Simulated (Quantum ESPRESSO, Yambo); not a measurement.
# A GW chain in Yambo: Diamond (Fd-3m, 2 atoms a cell), part 2 of 2

Aim: the G0W0 gap of Diamond (Fd-3m, 2 atoms a cell) on PBE, step by step.

Quantum ESPRESSO 7.5 and Yambo 5.3.0; PBE and many-body steps on it, plane waves. Known limits of the many-body steps: not at the basis limit.

So far. Step 3 (Bands along the symmetry lines): The gap is 4.190 eV, −0.039 eV from the run before at this level. Step 4 (Empty states on the mesh, 8×8×8 mesh, 29 bands): On this mesh the gap is 4.190 eV.

### 5. Conversion and set-up

This step: Yambo 5.3.0; conversion and set-up on PBE, plane waves, norm-conserving pseudopotentials.

The states are converted to the many-body program's format and the q mesh is built.

Run with:

```console
$ (cd o/x.save; p2y > p2y.log; mv SAVE ../..); yambo > setup.log
```

Output:

```text
 Yambo, version 5.3.0

 [02] CORE Variables Setup
 =========================

  [02.01] Unit cells
  ==================

  Cell kind             :  FCC
  Atoms in the cell     :  C
  number of C  atoms    :  2

  List of atomic masses
  Mass of C     :  12.01100

  List of atomic coordinates    : [cc]
  C1       :  0.000000  0.000000  0.000000  order 1
  C2       :  1.685040  1.685040  1.685040  order 2

  Alat factors          :  3.370081  3.370081  3.370081 [a.u.]
  Direct lattice volume :  76.55102 [a.u.]
  Direct lattice vectors:  A[ 1 ]  A[ 2 ]  A[ 3 ]
   A[ 1 ]: -0.000000  1.000000  1.000000  [iru]
  -0.000000  3.370081  3.370081  [cc]
   A[ 2 ]:  1.000000 -0.000000  1.000000  [iru]
   3.370081 -0.000000  3.370081  [cc]
   A[ 3 ]:  1.000000  1.000000  0.000000  [iru]
   3.370081  3.370081  0.000000  [cc]

  Recip. lattice volume :  3.240325 [a.u.]
  Recip. lattice vectors:  B[ 1 ]  B[ 2 ]  B[ 3 ]
   B[ 1 ]: -0.500000  0.500000  0.500000  [iku]
  -0.932201  0.932201  0.932201  [cc]
   B[ 2 ]:  0.500000 -0.500000  0.500000  [iku]
   0.932201 -0.932201  0.932201  [cc]
   B[ 3 ]:  0.500000  0.500000 -0.500000  [iku]
   0.932201  0.932201 -0.932201  [cc]

  [02.02] Symmetries
  ==================

  Inversion symmetry    : yes
  Spatial inversion     : no
  Inversion index       :  25
  K-space Time-reversal : yes
  Magnetic symmetries   : no
  Time-reversal derived K-space symmetries:   25   48
  Group table correct   : yes
  Symmetries units      :  [cc]

   [S  1]:   1.0000     -0.26553E-16 -0.26553E-16 -0.26553E-16   1.0000      0.26553E-16  0.26553E-16  0.26553E-16   1.0000
   [S  2]:  -1.0000      0.26553E-16 -0.26553E-16  0.26553E-16  -1.0000      0.26553E-16 -0.26553E-16 -0.26553E-16   1.0000
   [S  3]:  -1.0000     -0.26553E-16  0.26553E-16  0.26553E-16   1.0000     -0.26553E-16 -0.26553E-16  0.26553E-16  -1.0000
[...]
[S  9]: -0.26553E-16   1.0000     -0.26553E-16  0.26553E-16 -0.26553E-16   1.0000       1.0000      0.26553E-16  0.26553E-16
   [S 10]: -0.26553E-16  -1.0000      0.26553E-16  0.26553E-16  0.26553E-16  -1.0000       1.0000     -0.26553E-16 -0.26553E-16
     [... 36 further rows ...]
   [S*47]:   1.0000     -0.26553E-16  0.26553E-16 -0.26553E-16  0.26553E-16  -1.0000      0.26553E-16   1.0000     -0.26553E-16
   [S*48]:   1.0000      0.26553E-16 -0.26553E-16 -0.26553E-16 -0.26553E-16   1.0000      0.26553E-16  -1.0000      0.26553E-16

  [02.03] Reciprocal space
  ========================

  nG shells         :  117
  nG charge         :   6615
  nG WFs            :  1182
  nC WFs            :   869
  G-vecs. in first 11 shells:  [ Number ]
     1    9   15   27   51   59   65   89  113
   137  169
  ...
  Shell energy in first 11 shells:  [ mHa ]
    0.00000      1303.50      1738.00      3475.99      4779.49      5213.99      6951.99      8255.49      8689.99
    10428.0      11731.5
  ...

  [02.04] K-grid lattice
[...]
WF components:   825
  [... 14 further k-points ...]
  K [29]         [rlu]:  0.250000 -0.500000 -0.250000
         WF components:   792

  [02.05] Energies & Occupations
  ==============================

  [X] === General ===
  [X] Electronic Temperature                        :  0.000000  0.000000 [eV K]
  [X] Bosonic    Temperature                        :  0.000000  0.000000 [eV K]
  [X] Finite Temperature mode                       : no
  [X] El. density                                   :  0.70524E+24 [cm-3]
  [X] Fermi Level                                   :  13.35851 [eV]

  [X] === Gaps and Widths ===
  [X] Conduction Band Min                           :  4.190043 [eV]
  [X] Valence Band Max                              :  0.000000 [eV]
  [X] Filled Bands                                  :   4
  [X] Empty Bands                                   :   5  29
  [X] Direct Gap                                    :  5.625542 [eV]
  [X] Direct Gap localized at k                     :  1
  [X] Indirect Gap                                  :  4.190043 [eV]
  [X] Indirect Gap between kpts                     :   1  18
  [X] Last valence band width                       :  8.331932 [eV]
  [X] 1st conduction band width                     :  6.494492 [eV]

  E @ K [ 1]:  [eV]
   -21.4889    -0.101414E-6 -0.998609E-7   0.00000      5.62554      5.62554      5.62554      13.3293
  occ @ K [ 1]
   2.000000  2.000000  2.000000  2.000000  0.000000  0.000000  0.000000  0.000000
  E @ K [ 2]:  [eV]
  -21.05697  -2.41453  -0.65301  -0.65301   6.48508   6.48508   6.91368  13.69632
  occ @ K [ 2]
[...]
E @ K [ 3]:  [eV]
[...]
occ @ K [ 3]
[...]
E @ K [ 8]:  [eV]
[...]
occ @ K [ 8]
[...]
E @ K [ 9]:  [eV]
[...]
occ @ K [ 9]
[...]
E @ K [10]:  [eV]
[...]
occ @ K [10]
[...]
E @ K [11]:  [eV]
[...]
occ @ K [11]
[...]
E @ K [12]:  [eV]
[...]
occ @ K [12]
[...]
E @ K [13]:  [eV]
[...]
occ @ K [13]
[...]
E @ K [14]:  [eV]
[...]
occ @ K [14]
[...]
[... 14 further k-points ...]
  E @ K [29]:  [eV]
  -11.98541 -11.98541  -8.33193  -8.33193  10.68453  10.68454  12.35461  12.35461
  occ @ K [29]
   2.000000  2.000000  2.000000  2.000000  0.000000  0.000000  0.000000  0.000000

 [03] Transferred momenta grid and indexing
 ==========================================

 IBZ Q-points                                      :  29
 BZ  Q-points                                      :   512

 K/Q-points units:
 rlu = crystal or reduced units; cc = cartesian coordinates; iku = interal k-units

 Q [ 1]         [rlu]:  0.000000  0.000000  0.000000
 Q [ 2]         [rlu]: -0.21107E-16 -0.21107E-16  0.12500
 Q [ 3]         [rlu]:  0.24465E-17  0.24465E-17  0.25000
[...]
Q [ 8]         [rlu]:  0.24465E-17  0.12500      0.37500
 Q [ 9]         [rlu]:  0.26352E-18  0.12500      0.50000
 Q [10]         [rlu]:  0.84430E-16  0.12500     -0.37500
     [... 17 further rows ...]
 Q [28]         [rlu]:  0.125000 -0.500000 -0.375000
 Q [29]         [rlu]:  0.250000 -0.500000 -0.250000

  [03.01] X indexes
  =================

   [03.01.01] Sigma indexes
   ========================

 [06] Game Over & Game summary
```

### 6. Screening and self-energy, 8×8×8 mesh, 29 bands, screening to 129.3 eV

Now the one-shot GW correction: screening in the RPA, then the self-energy of the levels asked for.

This step: G0W0 on PBE, plane waves, norm-conserving pseudopotentials.

gw1.in reads:

```
HF_and_locXC
gw0
dyson
ppa
em1d
rim_cut
RandQpts= 1000000
RandGvec= 1 RL
EXXRLvcs= 74 Ry
VXCRLvcs= 296 Ry
Chimod= "HARTREE"
% BndsRnXp
 1 | 29 |
%
NGsBlkXp= 9.5 Ry
% LongDrXp
 1 | 1 | 1 |
%
% GbndRnge
 1 | 29 |
%
DysSolver= "n"
ExtendOut
PPAPntXp= 27.21138 eV
% QPkrange
 1 | 29 | 2 | 6 |
%
```

Run with:

```console
$ OMP_NUM_THREADS=1 mpirun -n 8 yambo -F gw1.in -J gw1 -C gw1 > gw1.log
```

Output:

```text
 Yambo, version 5.3.0

 [02] CORE Variables Setup
 =========================

  [... cell, symmetries and grids as in the set-up ...]

  [02.05] Energies & Occupations
  ==============================

  [X] === General ===
  [X] Electronic Temperature                        :  0.000000  0.000000 [eV K]
  [X] Bosonic    Temperature                        :  0.000000  0.000000 [eV K]
  [X] Finite Temperature mode                       : no
  [X] El. density                                   :  0.70524E+24 [cm-3]
  [X] Fermi Level                                   :  13.35851 [eV]

  [X] === Gaps and Widths ===
  [X] Conduction Band Min                           :  4.190043 [eV]
  [X] Valence Band Max                              :  0.000000 [eV]
  [X] Filled Bands                                  :   4
  [X] Empty Bands                                   :   5  29
  [X] Direct Gap                                    :  5.625542 [eV]
  [X] Direct Gap localized at k                     :  1
  [X] Indirect Gap                                  :  4.190043 [eV]
  [X] Indirect Gap between kpts                     :   1  18
  [X] Last valence band width                       :  8.331932 [eV]
  [X] 1st conduction band width                     :  6.494492 [eV]

 [03] Transferred momenta grid and indexing
 ==========================================

 IBZ Q-points                                      :  29
 BZ  Q-points                                      :   512

 K/Q-points units:
 rlu = crystal or reduced units; cc = cartesian coordinates; iku = interal k-units

 Q [ 1]         [rlu]:  0.000000  0.000000  0.000000
 Q [ 2]         [rlu]: -0.21107E-16 -0.21107E-16  0.12500
 Q [ 3]         [rlu]:  0.24465E-17  0.24465E-17  0.25000
 Q [ 4]         [rlu]: -0.17551E-17 -0.17551E-17  0.37500
 Q [ 5]         [rlu]:  0.84430E-16  0.84430E-16 -0.50000
 Q [ 6]         [rlu]: -0.73783E-17  0.12500      0.12500
 Q [ 7]         [rlu]: -0.62203E-17  0.12500      0.25000
 Q [ 8]         [rlu]:  0.24465E-17  0.12500      0.37500
 Q [ 9]         [rlu]:  0.26352E-18  0.12500      0.50000
 Q [10]         [rlu]:  0.84430E-16  0.12500     -0.37500
     [... 17 further rows ...]
 Q [28]         [rlu]:  0.125000 -0.500000 -0.375000
 Q [29]         [rlu]:  0.250000 -0.500000 -0.250000

 [04] Coloumb potential Random Integration (RIM)
 ===============================================

  [04.01] RIM initialization
  ==========================

  * Diagonal components only detected *

  8 x (sBL volume)        :  0.050630 [a.u.]
  sBZ random points       :  1000000
  Points outside the sBZ  :   7999624
  RL volume               :  3.240325 [a.u.]
  Integrated volume       :  3.240478 [a.u.]

  [04.02] RIM integrals
  =====================

  Gamma point sphere radius             :  0.067105 [a.u.]
  Points outside the sphere             :   799635
  [Int_sBZ(q=0) 1/q^2]*(Vol_sBZ)^(-1/3) =:  7.763403
                                 should be <:  7.795600

  Summary of Coulomb integrals for non-metallic bands |Q|[au] RIM/Bare

  Q [1] 0.100000E-4 0.995870 * Q [2] 0.201827 1.065375
  Q [6] 0.233050 1.063960 * Q [12] 0.329583 1.025361
  Q [7] 0.386470 1.019334 * Q [3] 0.403655 1.016906
  Q [13] 0.466100 1.013461 * Q [11] 0.507921 1.010271
  Q [22] 0.521116 1.010384 * Q [8] 0.570854 1.008637
  Q [4] 0.605482 1.007625 * Q [14] 0.605482 1.007811
  Q [17] 0.659166 1.006086 * Q [23] 0.689372 1.005926
  Q [10] 0.699151 1.005340 * Q [18] 0.699151 1.005850
  Q [25] 0.736970 1.005219 * Q [9] 0.764106 1.004858
  Q [15] 0.772940 1.004778 * Q [5] 0.807310 1.003970
  Q [19] 0.832156 1.004142 * Q [16] 0.832156 1.003775
  Q [27] 0.840275 1.003715 * Q [24] 0.871994 1.003414
  Q [26] 0.895046 1.003562 * Q [21] 0.932201 1.003087
  Q [28] 0.960891 1.002912 * Q [20] 0.988748 1.002677
  Q [29] 1.042232 1.002479

 [05] Dipoles
 ============

  [05.01] Setup: observables and procedures
  =========================================

 [06] Dynamic Dielectric Matrix (PPA)
 ====================================

 [SLK-Inversion]  Pools        :  2
 [SLK-Inversion]  BLACS grid   :  2  2

 [WR./gw1//ndb.pp]---------------------------------------------------------------
  Brillouin Zone Q/K grids (IBZ/BZ)                :    29   512    29   512
  RL vectors                                       :  1211 [WF]
  Coulomb cutoff potential                         : none
  Electronic Temperature                           :  0.000000 [K]
  Bosonic    Temperature                           :  0.000000 [K]
  PPA    diel. fun.  energies                      : Perdew, Burke & Ernzerhof(X)+Perdew, Burke & Ernzerhof(C)
  wavefunctions                                    : Perdew, Burke & Ernzerhof(X)+Perdew, Burke & Ernzerhof(C)
  Global Gauge                                     : length
  X matrix size                                    :   59
  X band range                                     :   1  29
  X e/h energy range                               : -1.000000 -1.000000 [eV]
  X Time ordering                                  : R
  X Hxc Kernel                                     : HARTREE
  X Drude frequency                                :  0.000000  0.000000
  X poles                                          :  100.0000 [o/o]
  RL vectors in the sum                            :  1211
  [r,Vnl] included                                 : yes
  Field direction                                  :  0.577350E-5  0.577350E-5  0.577350E-5
  BZ energy Double Grid                            : no
  BZ energy DbGd points                            : 0
  BZ Q point size factor                           : -1.000000
  X Optical Averaged directions                    : none

 [07] Local Exchange-Correlation + Non-Local Fock
 ================================================

 [VXC] Plane waves :   6615
 [EXS] Plane waves :   893

 QP @ state[ 1 ] K range:   1  29
 QP @ state[ 1 ] b range:   2   6

 [xc] Functional : Perdew, Burke & Ernzerhof(X)+Perdew, Burke & Ernzerhof(C)
 [xc] LIBXC used to calculate xc functional
  PP Number of Atomic Species                      :  1
  NLCC RL compoments                               :   6615
  PP Number of Atomic Species                      :  1
  NLCC RL compoments                               :   6615

 [xc] E_xc :  -3.558532 [Ha]
      E_xc :  -7.117064 [Ry]

  Local XC kind (lXC) : Perdew, Burke & Ernzerhof(X)+Perdew, Burke & Ernzerhof(C)
  Non-Local XC kind (nlXC) : Hartree-Fock

  Corrections @ K [1] :  [eV]
 <2|nlXC|2> = -19.19680 -0.60237E-17 <2|lXC|2> = -16.96249  0.18882E-15
 <3|nlXC|3> = -19.19680 -0.26673E-18 <3|lXC|3> = -16.96248 -0.18882E-15
 <4|nlXC|4> = -19.19680 -0.16267E-17 <4|lXC|4> = -16.96248 -0.94408E-16
 <5|nlXC|5> = -9.589909 -0.23287E-17 <5|lXC|5> = -15.64309 -0.56645E-15
 <6|nlXC|6> = -9.589926  0.21813E-17 <6|lXC|6> = -15.64308 -0.37763E-15

  Corrections @ K [2] :  [eV]
 <2|nlXC|2> = -19.50377 -0.37774E-17 <2|lXC|2> = -16.40171  0.000000
 <3|nlXC|3> = -19.22870 -0.64738E-18 <3|lXC|3> = -16.79713  0.37763E-15
 <4|nlXC|4> = -19.22868 -0.10872E-16 <4|lXC|4> = -16.79712  0.18882E-15
 <5|nlXC|5> = -9.464880 -0.47268E-17 <5|lXC|5> = -15.81101 -0.37763E-15
 <6|nlXC|6> = -9.464886  0.37886E-17 <6|lXC|6> = -15.81101  0.37763E-15

  Corrections @ K [3] :  [eV]
[...]
Corrections @ K [4] :  [eV]
[...]
Corrections @ K [5] :  [eV]
[...]
[... 23 further k-points ...]
  Corrections @ K [29] :  [eV]
 <2|nlXC|2> = -23.69788  0.28184E-17 <2|lXC|2> = -16.05756 -0.94408E-16
 <3|nlXC|3> = -20.22231 -0.17453E-17 <3|lXC|3> = -14.99490  0.23602E-16
 <4|nlXC|4> = -20.22231  0.77199E-17 <4|lXC|4> = -14.99490 -0.12981E-15
 <5|nlXC|5> = -7.116414  0.36292E-18 <5|lXC|5> = -14.25947  0.64906E-16
 <6|nlXC|6> = -7.116413  0.95826E-18 <6|lXC|6> = -14.25946 -0.47204E-15

  [07.01] Hartree-Fock occupations report
  =======================================

  [Hartree-Fock] === General ===
  [Hartree-Fock] Electronic Temperature             :  0.000000  0.000000 [eV K]
  [Hartree-Fock] Bosonic    Temperature             :  0.000000  0.000000 [eV K]
  [Hartree-Fock] Finite Temperature mode            : no
  [Hartree-Fock] El. density                        :  0.70524E+24 [cm-3]
  [Hartree-Fock] Fermi Level                        :  13.35851 [eV]

  [Hartree-Fock] === Gaps and Widths ===
  [Hartree-Fock] Conduction Band Min                :  9.575149 [eV]
  [Hartree-Fock] Valence Band Max                   : -2.234319 [eV]
  [Hartree-Fock] Filled Bands                       :   4
  [Hartree-Fock] Empty Bands                        :   5  29
  [Hartree-Fock] Direct Gap                         :  13.91304 [eV]
  [Hartree-Fock] Direct Gap localized at k          :  1
  [Hartree-Fock] Indirect Gap                       :  11.80947 [eV]
  [Hartree-Fock] Indirect Gap between kpts          :   1  18
  [Hartree-Fock] Last valence band width            :  11.32502 [eV]
  [Hartree-Fock] 1st conduction band width          :  8.252437 [eV]

 [08] Dyson equation: Newton solver
 ==================================

  [08.01] G0W0 (W PPA)
  ====================

  [  GW  ] Bands range     :   1  29
  [GW/PPA] G damping       :  0.100000 [eV]

  QP @ state[ 1 ] K range:   1  29
  QP @ state[ 1 ] b range:   2   6

   Sc/G bands                                       :   1  29
   Sc/G damping                                     :  0.100000 ev
   Sc bands terminator                              : no
   Sx RL components                                 :   893

   QP @ state[ 1 ] K range                          :   1  29
   QP @ state[ 1 ] b range                          :   2   6
   GF energies kind                                 : Perdew, Burke & Ernzerhof(X)+Perdew, Burke & Ernzerhof(C)
   GF WF`s kind                                     : Perdew, Burke & Ernzerhof(X)+Perdew, Burke & Ernzerhof(C)
   Xs energies kind                                 : Perdew, Burke & Ernzerhof(X)+Perdew, Burke & Ernzerhof(C)
   Xs WF`s kind                                     : Perdew, Burke & Ernzerhof(X)+Perdew, Burke & Ernzerhof(C)

 [11] Game Over & Game summary
```

Numbers from this step:

- G0W0 gap on the mesh: 5.393 eV
- starting gap on the mesh: 4.190 eV
- k of the valence top: 0, 0, 0
- k of the conduction bottom: 0, 0.375, 0.375
- least direct G0W0 gap on the computed points: 7.368 eV
- Z at the valence top: 0.8335
- Z at the conduction bottom: 0.8433

The gap on the mesh goes from 4.19 eV to 5.39 eV, a correction of +1.20 eV. The start differs from the 4.23 eV found before because the two sample other k points.

Limits: finite bands, cutoff and mesh. v1 is the top filled band, c1 the lowest empty one. The levels before and after the correction (eV, zero at the valence-band top of each column):

```
           conduction bottom  valence top
Kohn-Sham               4.19         0.00
     G0W0               5.39         0.00
```

```
                           level  energy (eV)
Kohn-Sham                Γ v3-v1        0.000
Kohn-Sham                Γ c1-c2        5.626
Kohn-Sham     (0 0.375 0.375) v3       -8.593
Kohn-Sham  (0 0.375 0.375) v2-v1       -5.754
Kohn-Sham     (0 0.375 0.375) c1        4.190
Kohn-Sham     (0 0.375 0.375) c2        6.803
     G0W0                Γ v3-v1        0.000
     G0W0                Γ c1-c2        7.368
     G0W0     (0 0.375 0.375) v3       -9.448
     G0W0  (0 0.375 0.375) v2-v1       -6.199
     G0W0     (0 0.375 0.375) c1        5.393
     G0W0     (0 0.375 0.375) c2        7.976
```

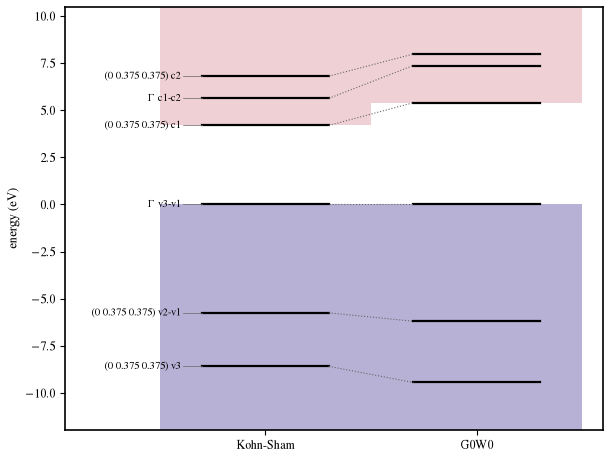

Levels before and after the correction. Shaded: valence and conduction bands.

### 7. Where the time went

Times are wall times on the hardware named with each run, good to a factor of about two.

```
                          step   time  memory (GiB)
                  ground state  2.1 s          0.34
bands along the symmetry lines  1.3 s          0.05
      empty states on the mesh  1.9 s          0.05
```

### 8. Summary of results

```json
{
  "PBE gap": "4.19 eV, indirect",
  "G0W0 gap on the mesh": "5.39 eV",
  "GW settings": "8×8×8 mesh, 29 bands, screening to 129.3 eV, Godby-Needs plasmon pole",
  "known limits": "not at the basis limit"
}
```

G0W0 moves the gap on the mesh from 4.19 eV to 5.39 eV (+1.20 eV), with Z of 0.83 and 0.84 at the edges. The dearest step here is «screening and self-energy». Against experiment, by G0W0@PBE: the gap of 5.39 eV lies −0.08 eV from the measured 5.47 eV (kind not stated, quoted 2024); the gap of 5.39 eV lies −0.11 eV from the measured 5.5 eV (kind not stated, quoted 2019). The calculation has static nuclei and no excitons; a measured gap holds zero-point and thermal motion, which mostly lowers it. Bands and cutoff are finite, so the gap is not at the basis limit. The miss can reach some tenths of an eV and take either sign; the mesh is an error of its own.

[Paths, hosts, dates, memory and timing lines, banners, echoed tables and standing remarks are left out of the program output.]

[Logs are printed without paths, hosts, clocks, repeated set-up lines and the standing remarks that a program may print on its own settings, such as how far it seeks lower states.]

[Runs of the session that timed out or met a known fault of the program may be left out.]

[Hosts, paths, dates, database ids (printed as entryN), source tags and the programs' standing remarks are cut or masked in the printed files.]
